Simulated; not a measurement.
# CdS: the dielectric function

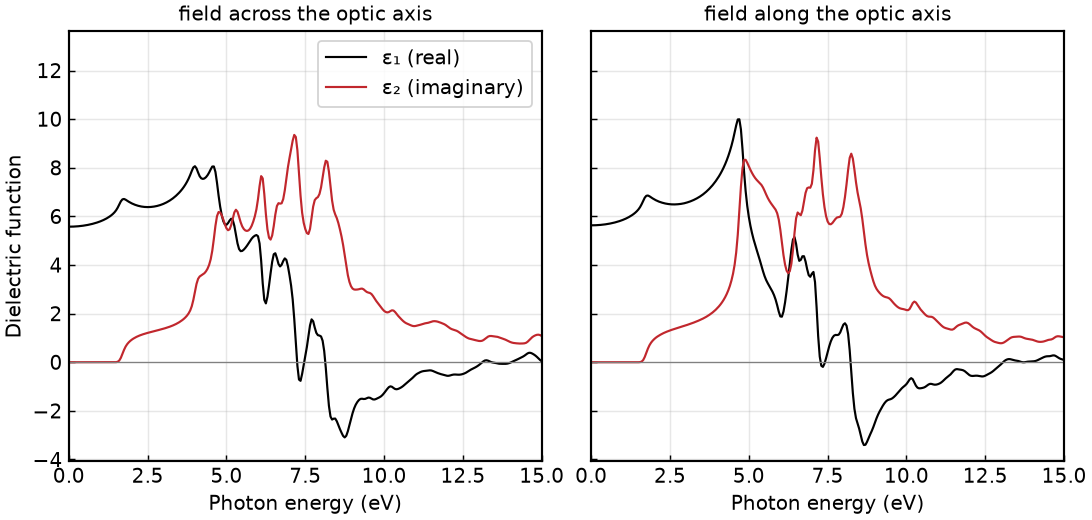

Greenockite (CdS), hexagonal, space group P6₃mc (No. 186); a = 4.150 Å and c = 6.737 Å. The run used r²SCAN, for independent particles, on a mesh of 9 × 9 × 4 k-points, with Gaussian lines of 0.17 eV full width.

With the ions held still, the dielectric constant at zero frequency is 5.58 with the field across the optic axis; its root, 2.36, is the refractive index between the lattice vibrations and the gap. ε₂ is largest at 7.2 eV, where it reaches 9.35, with further clear peaks at 5.3, 6.1 and 8.2 eV. ε₁ first turns negative at 7.2 eV. With the field along the optic axis, ε₁ starts from 5.63 (an index of 2.37). ε₂ is largest at 7.2 eV, where it reaches 9.24, with further clear peaks at 4.9 and 8.2 eV. The smallest vertical gap on the mesh is 1.66 eV.

Weak waves in the curves can still stem from the k-mesh. The attraction between electron and hole is left out; it would move strength to lower energies. Local fields are left out too. Since r²SCAN tends to underestimate gaps, a measured spectrum probably starts at higher energy, and what the run absorbs below the true gap is an error of the functional.

Unless a measurement is named, the values are calculated.

Measured cost: 2.7 min on 4 threads of Arm Neoverse N1, shared host (SCF and optical response, r2SCAN, CdS, 4 atoms, k-mesh 6×6×4, cutoff 500 eV, dense mesh 9×9×4).
